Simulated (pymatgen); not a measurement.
# HgSe seen with X-rays and with neutrons

HgSe (space group F4̄3m, No. 216), with a = 6.078 Å. Both patterns were computed from this one structure by kinematic theory, for Mo Kα radiation (0.7107 Å) and neutrons of 2.41 Å (nuclear scattering alone). The axis Q = 4π sin θ/λ doesn’t depend on the wavelength, so lines of the same planes stand at the same place.

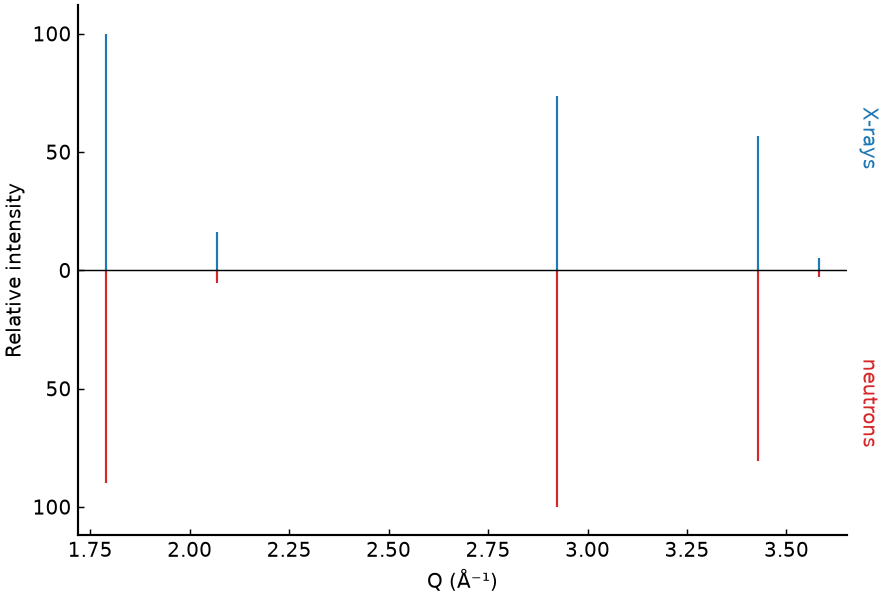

In the range that both cover, (111) (d = 3.509 Å) is the strongest line with X-rays and (220) (d = 2.149 Å) with neutrons. (220) goes from 74 % with X-rays to 100 % with neutrons. X-rays scatter from electrons, so Hg with 80 of them outweighs Se with 34, and the atoms' scattering falls off towards high Q. Neutrons scatter from nuclei, without such a fall-off, and with scattering lengths that have nothing to do with the number of electrons: 12.7 fm for Hg and 8.0 fm for Se. The X-ray pattern was computed with the atoms at rest, the neutron pattern with B factors of 1.0 to 1.5 Å². Both patterns are scaled to their strongest line in the range shown; lines under about 1 % are missing.

Run times and hardware (pymatgen, HgSe), all on 1 thread of Arm Neoverse V2, shared host:

| run | wall time |
| --- | --- |
| X-ray powder pattern | 1.5 s |
| neutron powder pattern | 1.5 s |
